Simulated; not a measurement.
# In: what the settings do to the optical spectrum

How far do the settings move the optical read-outs of In?

Main program and level: unnamed code; DFT, PBE, plane-wave PAW, default files, scalar-relativistic, independent-particle optical response without local fields.

### Step 1. Set-up

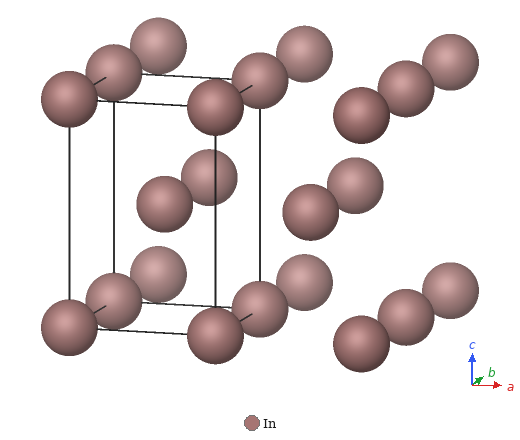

The cell as given, slightly off an axis (indium brown). 2×2×1 cells are drawn. This picture shows the conventional cell, with its axes. Some periodic images of atoms are drawn too.

### Step 2. Spectrum

With the density converged, the vertical transitions are summed over the zone.

input.yaml reads:

```yaml
crystal:
  lattice:
    - [-1.62547, 1.62547, 2.4737]
    - [1.62547, -1.62547, 2.4737]
    - [1.62547, 1.62547, -2.4737]
  atoms:
    - { symbol: In, position: [0.0, 0.0, 0.0] }
kpoints:
  mp_grid: { grid: [13, 13, 13] }
scf:
  occupations: { method: fermi_dirac, width: 0.05 }
hamiltonian:
  xc: pbe
  pseudopotentials: { kind: paw }
output:
  optics:
    e_range: [0, 20]
    de: 0.05
    sigma: 0.1
    drude_damping: 0.1
    nscf_kmesh: { grid: [16, 16, 16] }
    bands: { spectra_wanted_up_to: 20 }
```

The run is started by

```console
$ dft run input.yaml --threads 4 --pin off --max-ram 8192MiB --backend cpu --events-out ev --progress --plain --runs-dir out
```

Numbers of over 12 decimals in the logs are rounded to 6 here.

The program printed:

```text
[...]
Crystal: 1 atoms, lattice volume = 26.144 Å³
Basis set: ecut = 420 eV, 533 PW (Γ)
Bands: 11, of which v1, the nominal top of the filled ones, is band 7 counted from 1 (6 counted from 0)
[...]
Space group: I4/mmm (ITA 139), of the structure as read, at distance tolerance 3.0e-5 Å
k-points: 196 of 2197
[...]
SCF 1 converged in 9 iterations: F = -5597.840896 eV  dr2 = 3.94e-13
[...]
SCF converged after 9 iterations
Free energy (F): -5597.840896 eV
[...]
Fermi energy:    10.230832 eV
[...]
(head of the table of spectra)
# intraband_term = drude
# n_periodic_directions = 3
# eps1_interband_at_0(xx yy zz xy xz yz) = 102.992511 102.992511 74.141414 -0.000000 -0.000000 0.000000
# eps1_interband_at_0_completed(xx yy zz) = 103.077941 103.077941 74.228340
# k_sum = mesh_cells
# eps2_relative_error = 0.0059
# drude_weight_relative_error = 0.0131
# eps1_interband_at_0_relative_error = 0.0069
# f_sum_interband_n_eff(xx yy zz) = 8.275951 8.275951 8.151872
# f_sum_interband_n_eff_momentum_only(xx yy zz) = 3.409255 3.409255 3.360864
# fermi_ev = 10.279328
# fermi_mp_grid = 16 16 16
# fermi_mp_shift = 0 0 0
# occupation_method = fermi_dirac
# smearing_width_ev = 5e-2
# drude_damping_ev = 1e-1
# drude_plasma_energy_squared_ev2(xx yy zz xy xz yz) = 106.232153 106.232153 109.700187 -0.000000 -0.000000 0.000000
# drude_plasma_energy_ev(xx yy zz) = 10.306898 10.306898 10.473786
# f_sum_intraband_n_eff(xx yy zz) = 2.014217 2.014217 2.079973
# f_sum_n_eff(xx yy zz) = 10.290168 10.290168 10.231845 of n_electrons = 13.000000
```

Elapsed: 27 s, on 4 threads of Arm Neoverse V1, shared host; peak memory 1.1 GiB; 1.7 min of CPU time.

Numbers from this step:

| Property | Result |
| --- | --- |
| main peak of the optical conductivity above 1 eV, first axis | 1.489 eV |
| centre of weight of the strongest loss peak in the window | 10.72 eV |
| Drude plasma energy, first axis | 10.31 eV |
| bands summed | 23 |
| spectra valid up to | 31.45 eV |
| program's estimate of the k-sum error in Im epsilon | 0.59 % |
| electrons in the f-sum | 10.29 |

The Im ε has structure finer than the step of the table below, so its rows give means over 2 eV, whole bins alone (the curve runs from 0.3 to 20 eV). Peaks (eV: height): E ∥ x or y 1.4: 44.9; E ∥ z 1.4: 38.3.

The Im ε by photon energy; means over each step:

```
photon energy (eV)  E ∥ x or y   E ∥ z
                 2        20.3    18.3
                 4        2.07    2.08
                 6       0.525   0.542
                 8       0.193   0.190
                10      0.0902  0.0861
                12      0.0499  0.0527
                14       0.159   0.158
                16       0.453   0.436
                18       0.518   0.510
```

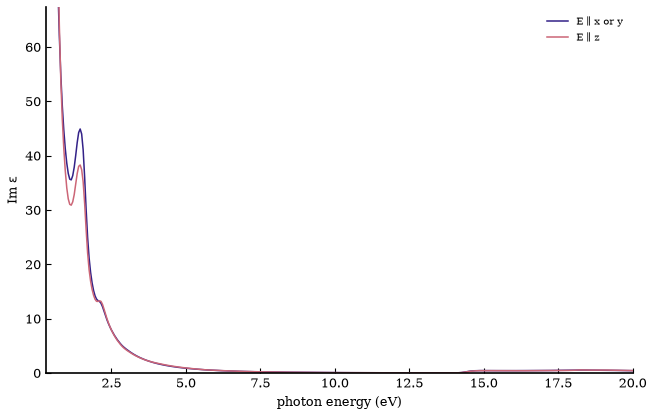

Im ε, plotted against photon energy.

### Step 3. Functional LDA

Another local or semilocal functional on the same cell shows how much of the result is the choice of functional.

This step: DFT, LDA, plane-wave PAW, default files, scalar-relativistic, independent-particle optical response without local fields.

Edit input.yaml of step 2 so:

```diff
@@ -12,3 +12,3 @@
 hamiltonian:
-  xc: pbe
+  xc: lda
   pseudopotentials: { kind: paw }
```

The program printed:

```text
[...]
Crystal: 1 atoms, lattice volume = 26.144 Å³
Basis set: ecut = 420 eV, 533 PW (Γ)
Bands: 11, of which v1, the nominal top of the filled ones, is band 7 counted from 1 (6 counted from 0)
[...]
k-points: 196 of 2197
[...]
SCF 1 converged in 7 iterations: F = -5457.153479 eV  dr2 = 1.16e-12
[...]
SCF converged after 7 iterations
Free energy (F): -5457.153479 eV
[...]
Fermi energy:    9.834869 eV
[...]
(head of the table of spectra)
# intraband_term = drude
# n_periodic_directions = 3
[...]
# eps1_interband_at_0_completed(xx yy zz) = 106.926657 106.926657 76.803692
# k_sum = mesh_cells
# eps2_relative_error = 0.0058
# drude_weight_relative_error = 0.0109
# eps1_interband_at_0_relative_error = 0.0067
# f_sum_interband_n_eff(xx yy zz) = 8.407264 8.407264 8.323313
# f_sum_interband_n_eff_momentum_only(xx yy zz) = 3.485222 3.485222 3.470767
# fermi_ev = 9.879679
# fermi_mp_grid = 16 16 16
# fermi_mp_shift = 0 0 0
# occupation_method = fermi_dirac
# smearing_width_ev = 5e-2
# drude_damping_ev = 1e-1
[...]
# drude_plasma_energy_ev(xx yy zz) = 10.206368 10.206368 10.289888
# f_sum_intraband_n_eff(xx yy zz) = 1.975117 1.975117 2.007574
# f_sum_n_eff(xx yy zz) = 10.382381 10.382381 10.330887 of n_electrons = 13.000000
```

The job ended after 27 s (4 threads; peak memory 1.1 GiB).

Read-outs, printed or worked out from the files:

| Quantity | Value |
| --- | --- |
| main peak of the optical conductivity above 1 eV, first axis | 1.562 eV |
| centre of weight of the strongest loss peak in the window | 10.69 eV |
| Drude plasma energy, first axis | 10.21 eV |
| spectra valid up to | 31.50 eV |
| program's estimate of the k-sum error in Im epsilon | 0.58 % |
| electrons in the f-sum | 10.38 |

The Im ε, E ∥ x or y has structure finer than the step of the table below, so its rows give means over 2 eV, whole bins alone (the curve runs from 0.3 to 20 eV). Peaks (eV: height): base run 1.4: 44.9; functional LDA 1.5: 39.8.

The runs together, line E ∥ x or y. Table of Im ε, E ∥ x or y by photon energy; means over each step:

```
photon energy (eV)  base run  functional LDA
                 2      20.3            19.8
                 4      2.07            2.32
                 6     0.525           0.592
                 8     0.193           0.219
                10    0.0902           0.102
                12    0.0499          0.0554
                14     0.159           0.195
                16     0.453           0.469
                18     0.518           0.540
```

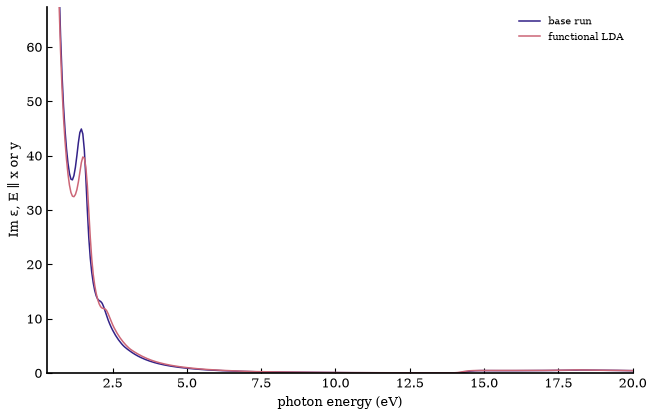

Im ε, E ∥ x or y against photon energy.

The conductivity's main peak above 1 eV goes from 1.49 to 1.56 eV, the Drude plasma energy along the first axis goes from 10.3 to 10.2 eV and the centre of weight of the strongest loss peak stays at 10.7 eV, at about the same cost.

### Step 4. Functional r2SCAN

Against step 2, at the same geometry, the functional and the cutoff change.

One rung up from the GGA: a meta-GGA.

This step: DFT, r2SCAN, plane-wave PAW, default files, scalar-relativistic, independent-particle optical response without local fields.

Edit input.yaml of step 3 so:

```diff
@@ -12,3 +12,3 @@
 hamiltonian:
-  xc: lda
+  xc: r2scan
   pseudopotentials: { kind: paw }
```

Total energies of two functionals don't compare. The cutoff isn't typed and follows the default for these files.

The program printed:

```text
[...]
Crystal: 1 atoms, lattice volume = 26.144 Å³
Basis set: ecut = 500 eV, 641 PW (Γ), exchange–correlation on 100×100×100 points (64 copies of the dense FFT grid, shifted against one another)
Bands: 11, of which v1, the nominal top of the filled ones, is band 7 counted from 1 (6 counted from 0)
[...]
k-points: 196 of 2197
[...]
SCF 1 converged in 8 iterations: F = -5611.822237 eV  dr2 = 1.45e-12
[...]
SCF converged after 8 iterations
Free energy (F): -5611.822237 eV
[...]
Fermi energy:    10.190727 eV
[...]
(head of the table of spectra)
# intraband_term = drude
# n_periodic_directions = 3
[...]
# eps1_interband_at_0_completed(xx yy zz) = 75.400385 75.400385 69.794682
# k_sum = mesh_cells
# eps2_relative_error = 0.0038
# drude_weight_relative_error = 0.0093
# eps1_interband_at_0_relative_error = 0.0037
# f_sum_interband_n_eff(xx yy zz) = 8.756942 8.756942 8.527372
# f_sum_interband_n_eff_momentum_only(xx yy zz) = 3.304846 3.304846 3.167541
# fermi_ev = 10.241686
# fermi_mp_grid = 16 16 16
# fermi_mp_shift = 0 0 0
# occupation_method = fermi_dirac
# smearing_width_ev = 5e-2
# drude_damping_ev = 1e-1
[...]
# drude_plasma_energy_ev(xx yy zz) = 10.538546 10.538546 10.972212
# f_sum_intraband_n_eff(xx yy zz) = 2.105774 2.105774 2.282647
# f_sum_n_eff(xx yy zz) = 10.862716 10.862716 10.810019 of n_electrons = 13.000000
```

Elapsed: 63 s, on 4 threads; peak memory 1.3 GiB.

Read-outs, printed or worked out from the files:

| Property | Result |
| --- | --- |
| main peak of the optical conductivity above 1 eV, first axis | 1.584 eV |
| centre of weight of the strongest loss peak in the window | 11.09 eV |
| Drude plasma energy, first axis | 10.54 eV |
| spectra valid up to | 33.11 eV |
| program's estimate of the k-sum error in Im epsilon | 0.38 % |
| electrons in the f-sum | 10.86 |

The Im ε, E ∥ x or y has structure finer than the step of the table below, so its rows give means over 2 eV, whole bins alone (the curve runs from 0.3 to 20 eV). Peaks (eV: height): base run 1.4: 44.9; functional r2SCAN 1.5: 44.0.

The runs together, line E ∥ x or y. Im ε, E ∥ x or y against photon energy; means over each step:

```
photon energy (eV)  base run  functional r2SCAN
                 2      20.3               22.0
                 4      2.07               2.23
                 6     0.525              0.559
                 8     0.193              0.198
                10    0.0902             0.0954
                12    0.0499             0.0517
                14     0.159             0.0460
                16     0.453              0.403
                18     0.518              0.456
```

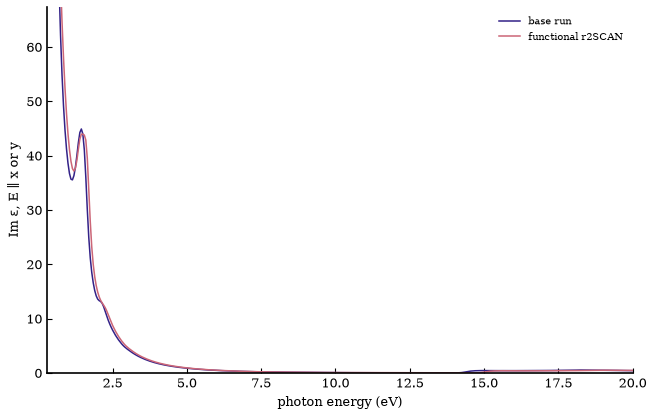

Im ε, E ∥ x or y, plotted against photon energy.

The conductivity's main peak above 1 eV goes from 1.49 to 1.58 eV, the Drude plasma energy along the first axis goes from 10.3 to 10.5 eV and the centre of weight of the strongest loss peak goes from 10.7 to 11.1 eV, at 2.3 times the base run's time.

### Step 5. Spin-orbit coupling

Does spin-orbit coupling matter here? It needs spinor wave functions, so it costs several times more.

This step: DFT, PBE, plane-wave PAW, default files, with spin-orbit coupling, independent-particle optical response without local fields.

Edit input.yaml of step 4 so:

```diff
@@ -12,4 +12,7 @@
 hamiltonian:
-  xc: r2scan
-  pseudopotentials: { kind: paw }
+  xc: pbe
+  pseudopotentials: { kind: paw_fr }
+magnetization:
+  noncollinear: true
+  spin_orbit: true
 output:
```

The program printed:

```text
[...]
Crystal: 1 atoms, lattice volume = 26.144 Å³
Basis set: ecut = 420 eV, 533 PW (Γ)
Bands: 22, of which v1, the nominal top of the filled ones, is band 13 counted from 1 (12 counted from 0)
[...]
k-points: 196 of 2197
[...]
SCF 1 converged in 9 iterations: F = -5599.760853 eV  dr2 = 2.71e-12
[...]
SCF converged after 9 iterations
Magnetization: |M| = 0.0000 μB,  M = (+0.0000, +0.0000, +0.0000) μB
[...]
Free energy (F): -5599.760853 eV
[...]
Fermi energy:    10.220858 eV
[...]
(head of the table of spectra)
# intraband_term = drude
# n_periodic_directions = 3
[...]
# eps1_interband_at_0_completed(xx yy zz) = 69.887261 69.887261 57.356348
# k_sum = mesh_cells
# eps2_relative_error = 0.0059
# drude_weight_relative_error = 0.0138
# eps1_interband_at_0_relative_error = 0.0037
# f_sum_interband_n_eff(xx yy zz) = 8.329398 8.329398 8.201780
# f_sum_interband_n_eff_momentum_only(xx yy zz) = 3.454198 3.454198 3.400890
# fermi_ev = 10.267381
# fermi_mp_grid = 16 16 16
# fermi_mp_shift = 0 0 0
# occupation_method = fermi_dirac
# smearing_width_ev = 5e-2
# drude_damping_ev = 1e-1
[...]
# drude_plasma_energy_ev(xx yy zz) = 10.179505 10.179505 10.357408
# f_sum_intraband_n_eff(xx yy zz) = 1.964733 1.964733 2.034007
# f_sum_n_eff(xx yy zz) = 10.294132 10.294132 10.235787 of n_electrons = 13.000000
```

The job ended after 3.8 min (4 threads; peak memory 2.4 GiB; 15 min of CPU time).

This step gave:

| Quantity | Value |
| --- | --- |
| main peak of the optical conductivity above 1 eV, first axis | 1.499 eV |
| centre of weight of the strongest loss peak in the window | 10.71 eV |
| Drude plasma energy, first axis | 10.18 eV |
| bands summed | 46 |
| spectra valid up to | 31.47 eV |
| program's estimate of the k-sum error in Im epsilon | 0.59 % |
| electrons in the f-sum | 10.29 |

The Im ε, E ∥ x or y has structure finer than the step of the table below, so its rows give means over 2 eV, whole bins alone (the curve runs from 0.3 to 20 eV). Peaks (eV: height): base run 1.4: 44.9; spin-orbit coupling 1.4: 45.0.

The runs together, line E ∥ x or y. Im ε, E ∥ x or y against photon energy; means over each step:

```
photon energy (eV)  base run  spin-orbit coupling
                 2      20.3                 20.7
                 4      2.07                 2.12
                 6     0.525                0.537
                 8     0.193                0.197
                10    0.0902               0.0933
                12    0.0499               0.0520
                14     0.159                0.171
                16     0.453                0.453
                18     0.518                0.518
```

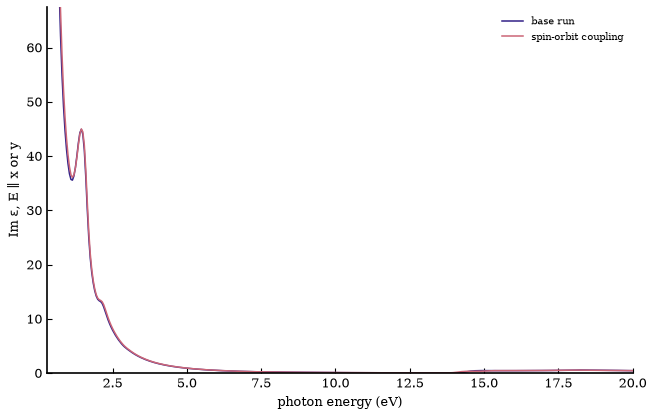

Im ε, E ∥ x or y against photon energy.

The conductivity's main peak above 1 eV goes from 1.49 to 1.50 eV, the Drude plasma energy along the first axis goes from 10.3 to 10.2 eV and the centre of weight of the strongest loss peak stays at 10.7 eV, at 8.5 times the base run's time.

### Step 6. Cost and result

Times are for 4 threads of Arm Neoverse V1, shared host. The runs compared:

```
no.                  run  Drude plasma energy, first axis (eV)  main peak of the optical conductivity above 1 eV, first axis (eV)  centre of weight of the strongest loss peak in the window (eV)     time  memory (GiB)
  1             spectrum                                 10.31                                                              1.489                                                           10.72     27 s           1.1
  2       functional LDA                                 10.21                                                              1.562                                                           10.69     27 s           1.1
  3    functional r2SCAN                                 10.54                                                              1.584                                                           11.09     63 s           1.3
  4  spin-orbit coupling                                 10.18                                                              1.499                                                           10.71  3.8 min           2.4
```

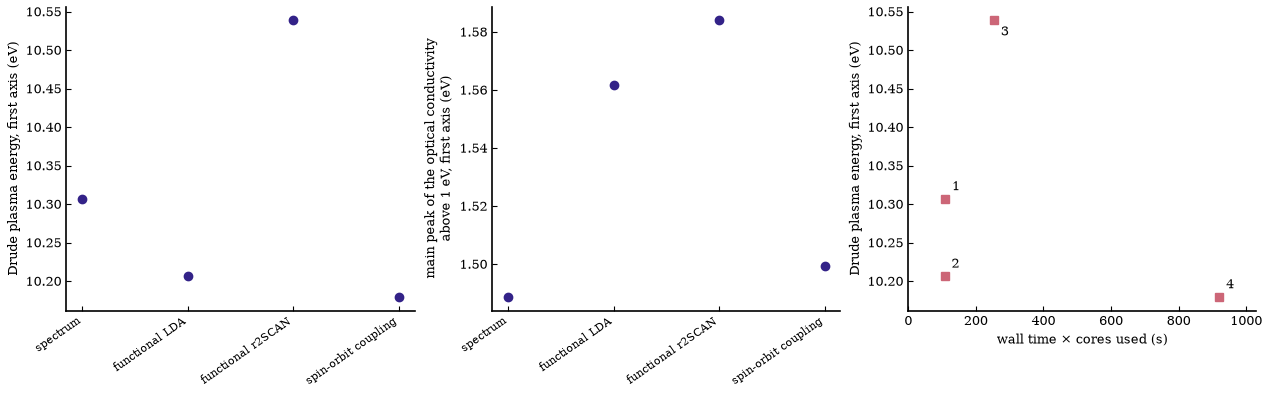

The series as plots; the last panel sets the first result against cost, with the runs numbered as in the table.

### Step 7. Outcome

```
main peak of the optical conductivity above 1 eV, first axis          : 1.49 eV
Drude plasma energy, first axis                                       : 10.3 eV
centre of weight of the strongest loss peak in the window, first axis : 10.7 eV
```

**Reading.** The Drude plasma energy along the first axis moves most in “functional r2SCAN” (+2 %) and “spin-orbit coupling” (-1 %). It changes by under 1 % in “functional LDA”. Along x the bare Drude plasma energy is 10.3 eV; Re ε first rises through zero at 10.71 eV. Across the runs of step 6 the Drude plasma energy, first axis runs from 10.2 eV (spin-orbit coupling) to 10.5 eV (functional r2SCAN), while the wall time spans a factor of 8.6. In the base run ε includes the program's bounded estimate of what the bands above those summed add. The carriers' damping of 0.1 eV is typed, not computed; at 0.8 eV the carriers give 37 % of Im ε along the first axis; the rest comes from the sum over bands, which at low energy also holds close bands and the noise of the mesh. Spin-orbit coupling is left out of the base run although heavy atoms are present. The Fermi-Dirac width of 0.05 eV acts as an electron temperature of 580 K in the carriers' term.

[Logs are printed without paths, hosts, clocks, repeated set-up lines and the standing remarks that a program may print on its own settings, such as how far it seeks lower states.]

[Hosts, paths, dates, database ids (printed as entryN), source tags and the programs' standing remarks are cut or masked in the printed files.]
